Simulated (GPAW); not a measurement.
# Cost against accuracy in the optics of KI

Settings are changed, step by step, from a base run on KI.

Method: DFT, PBE, plane-wave PAW (GPAW data sets), scalar-relativistic, RPA, optical limit, in GPAW 26.7.0.

**1. Starting point**

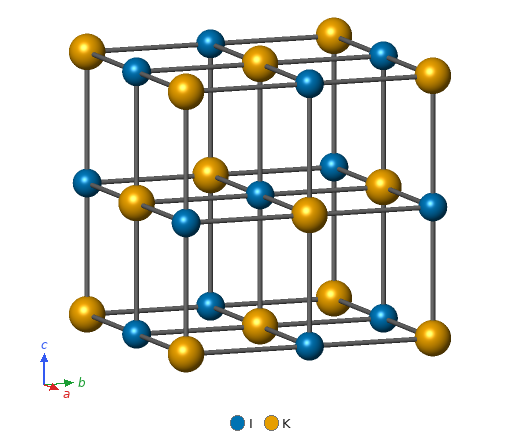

Start, viewed slightly off an axis; iodine blue, potassium orange. This picture shows the conventional cell, with its axes. Some periodic images of atoms are drawn too.

Coordinates:

```cif
data_structure
_symmetry_space_group_name_H-M 'P 1'
_symmetry_Int_Tables_number 1
_cell_length_a 4.9961
_cell_length_b 4.9961
_cell_length_c 4.9961
_cell_angle_alpha 60.000
_cell_angle_beta 60.000
_cell_angle_gamma 60.000
_cell_volume 88.18
loop_
_atom_site_label
_atom_site_type_symbol
_atom_site_fract_x
_atom_site_fract_y
_atom_site_fract_z
_atom_site_occupancy
I1 I 0.50000 0.50000 0.50000 1
K2 K 0.00000 0.00000 0.00000 1
```

**2. Ground state**

The self-consistent density comes first; it also tells whether there is a gap, which decides the occupations and the need for a Drude term.

This step: DFT, PBE, plane-wave PAW (GPAW data sets), scalar-relativistic, ground state (GPAW 26.7.0).

Contents of gs.py:

```python
from ase import Atoms
from ase.dft.bandgap import bandgap
from gpaw import GPAW, PW, FermiDirac

atoms = Atoms(['I', 'K'],
              cell=[[0.000000000000, 3.532775000000, 3.532775000000],
                    [3.532775000000, 0.000000000000, 3.532775000000],
                    [3.532775000000, 3.532775000000, 0.000000000000]],
              scaled_positions=[[0.500000000000, 0.500000000000, 0.500000000000],
                                [0.000000000000, 0.000000000000, 0.000000000000]],
              pbc=[True, True, True])
atoms.calc = GPAW(mode=PW(500), xc='PBE', kpts={'size': (6, 6, 6), 'gamma': True},
                  occupations=FermiDirac(0.05), maxiter=150, txt='gs.txt')
print('energy (eV)', atoms.get_potential_energy())
print('Fermi level (eV)', atoms.calc.get_fermi_level())
print('valence electrons', atoms.calc.get_number_of_electrons())
print('gap (eV)', bandgap(atoms.calc, output=None)[0])
print('direct gap (eV)', bandgap(atoms.calc, direct=True, output=None)[0])
atoms.calc.write('gs.gpw')
```

Command:

```
OMP_NUM_THREADS=1 python gs.py
```

Numbers of over 12 decimals in the logs are rounded to 6 here.

Output:

```text
__  _  _
 | _ |_)|_||  |
 |__||  | ||/\| - 26.7.0

Versions:
  Python: 3.12.14
  ASE:    3.29.0
  Numpy:  2.5.5
  Scipy:  1.18.1
  Libxc:  7.0.0

Input parameters:
  mode=PW(ecut=500.0),
  kpts=MonkhorstPack(size=(6, 6, 6), gamma=True),
  maxiter=150,
  occupations=Occupations(name='fermi-dirac', width=0.05, fixmagmom=False),
  xc=XC(name='PBE')

Diagonalizing LCAO Hamiltonian
Converting LCAO to pw mode

[...]
|          1 |       -11.519 |     2.000 |
|          2 |       -11.519 |     2.000 |
[...]
|          7 |         0.472 |     2.000 |
|          8 |         4.449 |     0.000 |

Gap: 3.977 eV
Transition (v -> c):
  (s=0, k=0, n=7, [0.00, 0.00, 0.00]) -> (s=0, k=0, n=8, [0.00, 0.00, 0.00])
No difference between direct/indirect transitions

--- standard output ---
energy (eV) -5.722466
Fermi level (eV) 2.226913
valence electrons 16.0
gap (eV) 3.976871
direct gap (eV) 3.976871
[key lines of the parts left out:]
Converged in 9 steps
Free energy:      -5.722466
dipole moment: (-25.748971, -25.748971, -25.748971)  # |e|*Ang
```

It took 13 s on 1 thread of Arm Neoverse N1, shared host; peak memory 0.15 GiB.

Read-outs, printed or worked out from the files:

- energy: -5.722 eV
- Fermi energy: 2.227 eV
- gap on the k-mesh: 3.977 eV
- direct gap on the mesh: 3.977 eV
- electrons: 16

There is a gap, 3.98 eV on this mesh (points off the mesh can give less), so no carriers' term is needed.

**3. Bands for the response**

The response needs many more empty bands than the density does.

This step: DFT, PBE, plane-wave PAW (GPAW data sets), scalar-relativistic, bands at fixed density (GPAW 26.7.0).

Contents of nscf.py:

```python
from ase.dft.bandgap import bandgap
from gpaw import GPAW, FermiDirac

calc = GPAW('gs.gpw').fixed_density(kpts={'size': (9, 9, 9), 'gamma': True}, nbands=78, convergence={'bands': 72},
                                    occupations=FermiDirac(0.001), txt='nscf.txt')
print('gap (eV)', bandgap(calc, output=None)[0])
print('direct gap (eV)', bandgap(calc, direct=True, output=None)[0])
print('top band over the Fermi level (eV)', min(calc.get_eigenvalues(kpt=k)[71] for k in range(len(calc.get_ibz_k_points()))) - calc.get_fermi_level())
calc.write('full.gpw', mode='all')
```

Command:

```
OMP_NUM_THREADS=1 python nscf.py
```

Output:

```text
Diagonalizing LCAO Hamiltonian
Converting LCAO to pw mode
convergence criteria:
- Maximum integral of absolute [eigenst]ate change: 4e-08 eV^2 / valence electron
maximum number of iterations: 150

SCF iterations
|iter     |      energy | eigst |  dens |
|iter:   1||             | +4.14 |       |
|iter:   2||             | +2.92 |       |
|iter:   3||             | +1.87 |       |
[...]
|iter:  18||             | -7.07 |       |
|iter:  19||             | -7.39 |       |
|iter:  20||             | -7.60c|       |
SCF steps: 20
  __  _  _
 | _ |_)|_||  |
 |__||  | ||/\| - 26.7.0

Versions:
  Python: 3.12.14
  ASE:    3.29.0
  Numpy:  2.5.5
  Scipy:  1.18.1
  Libxc:  7.0.0

Input parameters:
  mode=PW(ecut=500.0),
  convergence={'bands': 72},
  gpts=array([27, 27, 27]),
  kpts=MonkhorstPack(size=(9, 9, 9), gamma=True),
  maxiter=150,
  nbands=78,
  occupations=Occupations(name='fermi-dirac', width=0.001, fixmagmom=False),
  parallel={},
  xc=XC(name='PBE')

--- standard output ---
gap (eV) 3.976871
direct gap (eV) 3.976871
top band over the Fermi level (eV) 40.983164
```

Elapsed: 6.6 min, on 1 thread; peak memory 0.27 GiB.

**4. Dielectric function, RPA**

Transitions between filled and empty bands, summed over the zone, give the optical response, so mesh, band count and broadening shape it.

The induced potential is part of this response.

This step: DFT, PBE, plane-wave PAW (GPAW data sets), scalar-relativistic, RPA, optical limit (GPAW 26.7.0).

Contents of df.py:

```python
from gpaw.response.df import DielectricFunction

df = DielectricFunction('full.gpw', frequencies={'type': 'nonlinear', 'domega0': 0.03, 'omega2': 8},
                        ecut=50,
                        eta=0.15,
                        nbands=72,
                        txt='df.txt')
for direction in ['x']:
    df.get_dielectric_function(xc='RPA', direction=direction, filename=f'df_{direction}.csv')
```

Command:

```
OMP_NUM_THREADS=1 python df.py
```

Output:

```text
Using integrator: PointIntegrator
NonLinearFrequencyDescriptor(from 0.000 to 76.487 eV, 515 points)
Nonperiodic BCs:  [False False False]
Using integrator: PointIntegrator
NonLinearFrequencyDescriptor(from 0.000 to 76.487 eV, 515 points)
Nonperiodic BCs:  [False False False]

Calculating chi0 body with:
    Ground state adapter containing:
    Number of spins: 1
    Number of kpoints: 729
    Number of irreducible kpoints: 35
    Number of completely occupied states: 8
    Number of partially occupied states: 8

    Linear response parametrization:
    q_c: [0.0, 0.0, 0.0]
[...]
Calculating chi0 optical extensions with:
    Ground state adapter containing:
    Number of spins: 1
    Number of kpoints: 729
    Number of irreducible kpoints: 35
    Number of completely occupied states: 8
    Number of partially occupied states: 8

    Linear response parametrization:
    Number of frequency points: 515
    Planewave cutoff: 50.0
    Number of bands: 72
    Number of planewaves: 65
    Broadening (eta): 0.15
Integrating chi0 head and wings.

Symmetries of q_c:
    Direct symmetries (Uq -> q): 48
    Indirect symmetries (TUq -> q): 0
In total 48 allowed symmetries.

35 groups of equivalent kpoints. 95.198903% reduction.

Integral kind: spectral function wings
```

Elapsed: 36 s, on 1 thread; peak memory 0.32 GiB.

Read-outs, printed or worked out from the files:

- electronic dielectric constant ε∞, mean over x, y and z (by symmetry where fewer were run): 2.616
- main peak of Im epsilon, first axis: 6.308 eV

The Im ε, E ∥ x has structure finer than the step of the table below, so its rows give means over 1 eV, whole bins alone (the curve runs from 0 to 14.0 eV). Peaks (eV: height): 6.3: 3.64, 8.0: 2.76, 9.5: 2.81.

Values under the direct gap are tails of Lorentzian lines. The Im ε, E ∥ x by photon energy; means over each step:

| photon energy (eV) | Im ε, E ∥ x |
| --- | --- |
| 1 | 0.00919 |
| 2 | 0.0220 |
| 3 | 0.0497 |
| 4 | 0.301 |
| 5 | 0.987 |
| 6 | 3.02 |
| 7 | 2.33 |
| 8 | 2.42 |
| 9 | 2.57 |
| 10 | 1.73 |
| 11 | 0.880 |
| 12 | 0.412 |
| 13 | 0.668 |

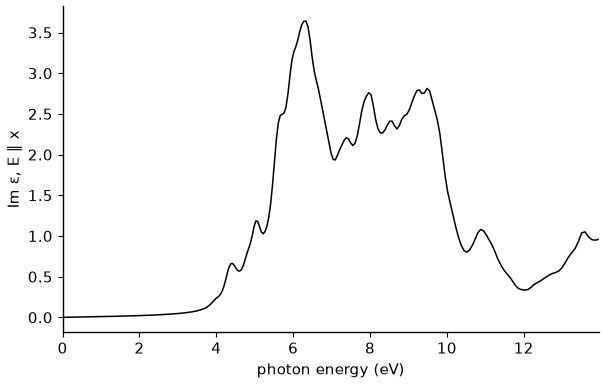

Im ε, E ∥ x, plotted against photon energy.

**5. Scissors of 0.4 eV**

A scissors shift moves all empty bands up rigidly, as a cheap stand-in for the quasiparticle correction.

Edit df.py of step 4 so:

```diff
@@ -6,2 +6,3 @@
                         nbands=72,
+                        eshift=0.4,
                         txt='df.txt')
```

Command:

```
OMP_NUM_THREADS=1 python df.py
```

Output:

```text
Using integrator: PointIntegrator
NonLinearFrequencyDescriptor(from 0.000 to 76.487 eV, 515 points)
Nonperiodic BCs:  [False False False]
Using integrator: PointIntegrator
NonLinearFrequencyDescriptor(from 0.000 to 76.487 eV, 515 points)
Nonperiodic BCs:  [False False False]

Calculating chi0 body with:
    Ground state adapter containing:
    Number of spins: 1
    Number of kpoints: 729
    Number of irreducible kpoints: 35
    Number of completely occupied states: 8
    Number of partially occupied states: 8

    Linear response parametrization:
    q_c: [0.0, 0.0, 0.0]
[...]
Calculating chi0 optical extensions with:
    Ground state adapter containing:
    Number of spins: 1
    Number of kpoints: 729
    Number of irreducible kpoints: 35
    Number of completely occupied states: 8
    Number of partially occupied states: 8

    Linear response parametrization:
    Number of frequency points: 515
    Planewave cutoff: 50.0
    Number of bands: 72
    Number of planewaves: 65
    Broadening (eta): 0.15
Integrating chi0 head and wings.

Symmetries of q_c:
    Direct symmetries (Uq -> q): 48
    Indirect symmetries (TUq -> q): 0
In total 48 allowed symmetries.

35 groups of equivalent kpoints. 95.198903% reduction.

Integral kind: spectral function wings
```

Run time: 36 s. Hardware: 1 thread; peak memory 0.32 GiB.

Read-outs, printed or worked out from the files:

| Item | Value |
| --- | --- |
| electronic dielectric constant ε∞, mean over x, y and z (by symmetry where fewer were run) | 2.547 |
| main peak of Im epsilon, first axis | 6.702 eV |

The runs together. Im ε against photon energy; read off at these points:

| photon energy (eV) | base run | scissors of 0.4 eV |
| --- | --- | --- |
| 0.00 | 0 | 0 |
| 0.50 | 0.00435 | 0.00364 |
| 1.00 | 0.00905 | 0.00753 |
| 1.50 | 0.0146 | 0.0120 |
| 2.00 | 0.0215 | 0.0174 |
| 2.50 | 0.0313 | 0.0246 |
| 3.00 | 0.0470 | 0.0350 |
| 3.50 | 0.0800 | 0.0525 |
| 4.00 | 0.234 | 0.0938 |
| 4.50 | 0.614 | 0.281 |
| 5.00 | 1.14 | 0.573 |
| 5.50 | 1.83 | 1.15 |
| 6.00 | 3.22 | 2.33 |
| 6.28 | 3.64 | 2.81 |
| 6.50 | 3.18 | 3.39 |
| 6.71 | 2.69 | 3.65 |
| 7.00 | 2.00 | 2.94 |
| 7.50 | 2.14 | 1.94 |
| 8.00 | 2.75 | 2.14 |
| 8.50 | 2.40 | 2.57 |
| 9.00 | 2.53 | 2.39 |
| 9.50 | 2.81 | 2.66 |
| 9.89 | 1.99 | 2.83 |
| 10.00 | 1.61 | 2.72 |
| 10.50 | 0.806 | 1.39 |
| 11.00 | 1.03 | 0.846 |
| 11.50 | 0.573 | 0.959 |
| 12.00 | 0.337 | 0.520 |
| 12.50 | 0.469 | 0.342 |
| 13.00 | 0.612 | 0.505 |
| 13.50 | 1.03 | 0.693 |

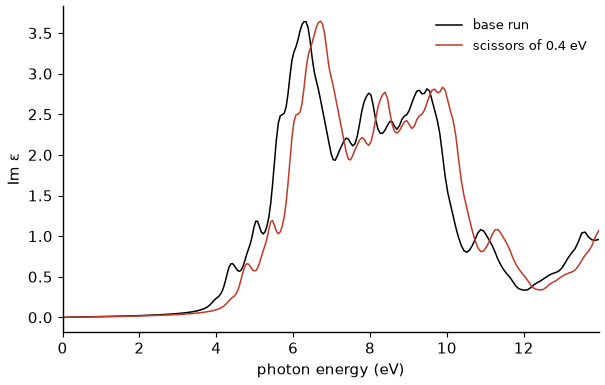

Im ε against photon energy.

ε∞ goes from 2.62 to 2.55 and the main peak goes from 6.31 to 6.70 eV, at about the same cost with the bands' step included (this step alone took 36 s, against 36 s).

The most distinct maxima of the Im ε (base run) lie at 6.28, 7.97 and 9.48 eV, the highest at 6.28 eV. 

**6. Scissors of 0.8 eV**

The gap is opened by hand; the transitions move up and the static response falls.

Edit df.py of step 5 so:

```diff
@@ -6,3 +6,3 @@
                         nbands=72,
-                        eshift=0.4,
+                        eshift=0.8,
                         txt='df.txt')
```

Command:

```
OMP_NUM_THREADS=1 python df.py
```

Output:

```text
Using integrator: PointIntegrator
NonLinearFrequencyDescriptor(from 0.000 to 76.487 eV, 515 points)
Nonperiodic BCs:  [False False False]
Using integrator: PointIntegrator
NonLinearFrequencyDescriptor(from 0.000 to 76.487 eV, 515 points)
Nonperiodic BCs:  [False False False]

Calculating chi0 body with:
    Ground state adapter containing:
    Number of spins: 1
    Number of kpoints: 729
    Number of irreducible kpoints: 35
    Number of completely occupied states: 8
    Number of partially occupied states: 8

    Linear response parametrization:
    q_c: [0.0, 0.0, 0.0]
[...]
Calculating chi0 optical extensions with:
    Ground state adapter containing:
    Number of spins: 1
    Number of kpoints: 729
    Number of irreducible kpoints: 35
    Number of completely occupied states: 8
    Number of partially occupied states: 8

    Linear response parametrization:
    Number of frequency points: 515
    Planewave cutoff: 50.0
    Number of bands: 72
    Number of planewaves: 65
    Broadening (eta): 0.15
Integrating chi0 head and wings.

Symmetries of q_c:
    Direct symmetries (Uq -> q): 48
    Indirect symmetries (TUq -> q): 0
In total 48 allowed symmetries.

35 groups of equivalent kpoints. 95.198903% reduction.

Integral kind: spectral function wings
```

Elapsed: 42 s, on 1 thread; peak memory 0.32 GiB.

This step gave:

* electronic dielectric constant ε∞, mean over x, y and z (by symmetry where fewer were run): 2.484
* main peak of Im epsilon, first axis: 7.104 eV

The runs together. Table of Im ε by photon energy; read off at these points:

| photon energy (eV) | base run | scissors of 0.8 eV |
| --- | --- | --- |
| 0.00 | 0 | 0 |
| 0.50 | 0.00435 | 0.00308 |
| 1.00 | 0.00905 | 0.00635 |
| 1.50 | 0.0146 | 0.0100 |
| 2.00 | 0.0215 | 0.0144 |
| 2.50 | 0.0313 | 0.0199 |
| 3.00 | 0.0470 | 0.0274 |
| 3.50 | 0.0800 | 0.0387 |
| 4.00 | 0.234 | 0.0586 |
| 4.50 | 0.614 | 0.113 |
| 5.00 | 1.14 | 0.388 |
| 5.50 | 1.83 | 0.638 |
| 6.00 | 3.22 | 1.04 |
| 6.28 | 3.64 | 1.72 |
| 6.50 | 3.18 | 2.50 |
| 7.00 | 2.00 | 3.57 |
| 7.10 | 1.94 | 3.66 |
| 7.50 | 2.14 | 2.72 |
| 8.00 | 2.75 | 2.05 |
| 8.50 | 2.40 | 2.32 |
| 9.00 | 2.53 | 2.35 |
| 9.50 | 2.81 | 2.34 |
| 10.00 | 1.61 | 2.78 |
| 10.31 | 0.975 | 2.85 |
| 10.50 | 0.806 | 2.55 |
| 11.00 | 1.03 | 1.20 |
| 11.50 | 0.573 | 0.937 |
| 12.00 | 0.337 | 0.878 |
| 12.50 | 0.469 | 0.460 |
| 13.00 | 0.612 | 0.378 |
| 13.50 | 1.03 | 0.533 |

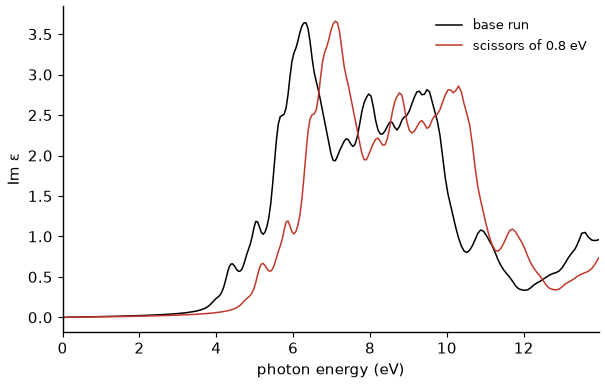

Im ε, plotted against photon energy.

ε∞ goes from 2.62 to 2.48 and the main peak goes from 6.31 to 7.10 eV, at about the same cost with the bands' step included (this step alone took 42 s, against 36 s).

The most distinct maxima of the Im ε (base run) lie at 6.28, 7.97 and 9.48 eV, the highest at 6.28 eV. 

**7. Scissors of 1.2 eV**

Edit df.py of step 6 so:

```diff
@@ -6,3 +6,3 @@
                         nbands=72,
-                        eshift=0.8,
+                        eshift=1.2,
                         txt='df.txt')
```

Command:

```
OMP_NUM_THREADS=1 python df.py
```

Output:

```text
Using integrator: PointIntegrator
NonLinearFrequencyDescriptor(from 0.000 to 76.487 eV, 515 points)
Nonperiodic BCs:  [False False False]
Using integrator: PointIntegrator
NonLinearFrequencyDescriptor(from 0.000 to 76.487 eV, 515 points)
Nonperiodic BCs:  [False False False]

Calculating chi0 body with:
    Ground state adapter containing:
    Number of spins: 1
    Number of kpoints: 729
    Number of irreducible kpoints: 35
    Number of completely occupied states: 8
    Number of partially occupied states: 8

    Linear response parametrization:
    q_c: [0.0, 0.0, 0.0]
[...]
Calculating chi0 optical extensions with:
    Ground state adapter containing:
    Number of spins: 1
    Number of kpoints: 729
    Number of irreducible kpoints: 35
    Number of completely occupied states: 8
    Number of partially occupied states: 8

    Linear response parametrization:
    Number of frequency points: 515
    Planewave cutoff: 50.0
    Number of bands: 72
    Number of planewaves: 65
    Broadening (eta): 0.15
Integrating chi0 head and wings.

Symmetries of q_c:
    Direct symmetries (Uq -> q): 48
    Indirect symmetries (TUq -> q): 0
In total 48 allowed symmetries.

35 groups of equivalent kpoints. 95.198903% reduction.

Integral kind: spectral function wings
```

Wall time 38 s (1 thread); peak memory 0.32 GiB.

Numbers from this step:

```
electronic dielectric constant ε∞, mean over x, y and z (by symmetry where fewer were run) : 2.427
main peak of Im epsilon, first axis                                                        : 7.503 eV
```

The runs together. Im ε against photon energy; read off at these points:

| photon energy (eV) | base run | scissors of 1.2 eV |
| --- | --- | --- |
| 0.00 | 0 | 0 |
| 0.50 | 0.00435 | 0.00264 |
| 1.00 | 0.00905 | 0.00542 |
| 1.50 | 0.0146 | 0.00849 |
| 2.00 | 0.0215 | 0.0121 |
| 2.50 | 0.0313 | 0.0165 |
| 3.00 | 0.0470 | 0.0222 |
| 3.50 | 0.0800 | 0.0302 |
| 4.00 | 0.234 | 0.0425 |
| 4.50 | 0.614 | 0.0655 |
| 5.00 | 1.14 | 0.143 |
| 5.50 | 1.83 | 0.566 |
| 6.00 | 3.22 | 0.791 |
| 6.28 | 3.64 | 1.18 |
| 6.50 | 3.18 | 1.10 |
| 7.00 | 2.00 | 2.58 |
| 7.50 | 2.14 | 3.66 |
| 8.00 | 2.75 | 2.48 |
| 8.50 | 2.40 | 2.16 |
| 9.00 | 2.53 | 2.58 |
| 9.50 | 2.81 | 2.29 |
| 10.00 | 1.61 | 2.42 |
| 10.50 | 0.806 | 2.81 |
| 10.74 | 0.965 | 2.84 |
| 11.00 | 1.03 | 2.36 |
| 11.50 | 0.573 | 1.02 |
| 12.00 | 0.337 | 1.05 |
| 12.50 | 0.469 | 0.766 |
| 13.00 | 0.612 | 0.391 |
| 13.50 | 1.03 | 0.420 |

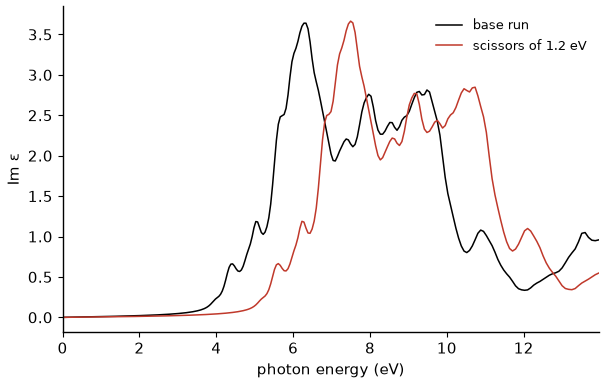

Im ε against photon energy.

ε∞ goes from 2.62 to 2.43 and the main peak goes from 6.31 to 7.50 eV, at about the same cost with the bands' step included (this step alone took 38 s, against 36 s).

The most distinct maxima of the Im ε (base run) lie at 6.28, 7.97 and 9.48 eV, the highest at 6.28 eV. 

**8. Scissors of 1.6 eV**

Edit df.py of step 7 so:

```diff
@@ -6,3 +6,3 @@
                         nbands=72,
-                        eshift=1.2,
+                        eshift=1.6,
                         txt='df.txt')
```

Command:

```
OMP_NUM_THREADS=1 python df.py
```

Output:

```text
Using integrator: PointIntegrator
NonLinearFrequencyDescriptor(from 0.000 to 76.487 eV, 515 points)
Nonperiodic BCs:  [False False False]
Using integrator: PointIntegrator
NonLinearFrequencyDescriptor(from 0.000 to 76.487 eV, 515 points)
Nonperiodic BCs:  [False False False]

Calculating chi0 body with:
    Ground state adapter containing:
    Number of spins: 1
    Number of kpoints: 729
    Number of irreducible kpoints: 35
    Number of completely occupied states: 8
    Number of partially occupied states: 8

    Linear response parametrization:
    q_c: [0.0, 0.0, 0.0]
[...]
Calculating chi0 optical extensions with:
    Ground state adapter containing:
    Number of spins: 1
    Number of kpoints: 729
    Number of irreducible kpoints: 35
    Number of completely occupied states: 8
    Number of partially occupied states: 8

    Linear response parametrization:
    Number of frequency points: 515
    Planewave cutoff: 50.0
    Number of bands: 72
    Number of planewaves: 65
    Broadening (eta): 0.15
Integrating chi0 head and wings.

Symmetries of q_c:
    Direct symmetries (Uq -> q): 48
    Indirect symmetries (TUq -> q): 0
In total 48 allowed symmetries.

35 groups of equivalent kpoints. 95.198903% reduction.

Integral kind: spectral function wings
```

The job ended after 40 s (1 thread; peak memory 0.32 GiB).

Numbers from this step:

```
electronic dielectric constant ε∞, mean over x, y and z (by symmetry where fewer were run) : 2.374
main peak of Im epsilon, first axis                                                        : 7.902 eV
```

[end of part 1 of 2]

[Machine, clock and banner lines and Python warnings are left out of the logs.]

[Logs are printed without paths, hosts, clocks, repeated set-up lines and the standing remarks that a program may print on its own settings, such as how far it seeks lower states.]

[Hosts, paths, dates, database ids (printed as entryN), source tags and the programs' standing remarks are cut or masked in the printed files.]
